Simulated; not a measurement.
# LiLuF₄: crystal structure

LiLuF₄, monoclinic, space group C2/c (No. 15); a = 7.235 Å, b = 10.476 Å, c = 5.118 Å and β = 134.9°. This is the relaxed structure, by PBEsol.

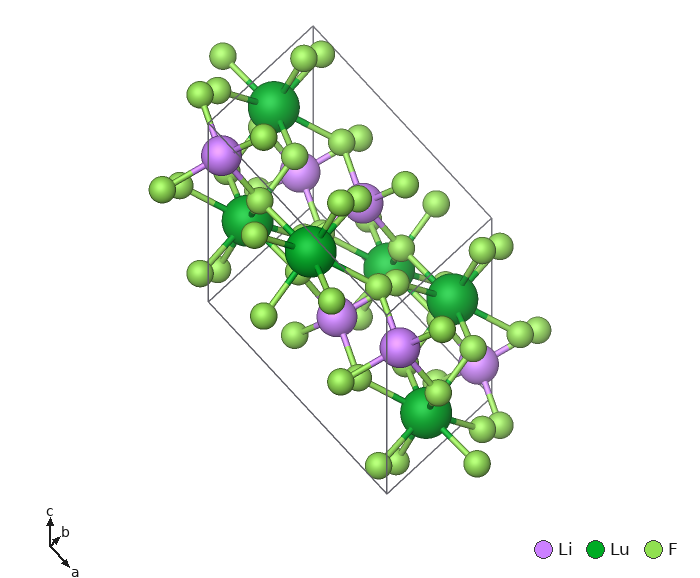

Thin lines mark the conventional cell. Atoms beyond the cell are drawn where they complete the neighbours of those inside.

Around each Li lie four F, 1.89 Å away. Around each Lu lie eight F, 2.20–2.26 Å away. Each F is bound to one Li and two Lu. Taken together, the bonds run through the whole crystal in three dimensions.

The conventional cell holds 4 formula units in 274.7 Å³, which makes a density of 6.24 g/cm³. The run says nothing on whether this crystal structure is the stable one.

The run (cell relaxation, PBEsol, LiLuF4, 12 atoms, k-mesh 6×6×8, cutoff 420 eV) took 2.8 min on 4 threads of Intel Xeon Platinum 8375C at 2.90GHz (Ice Lake), shared host.
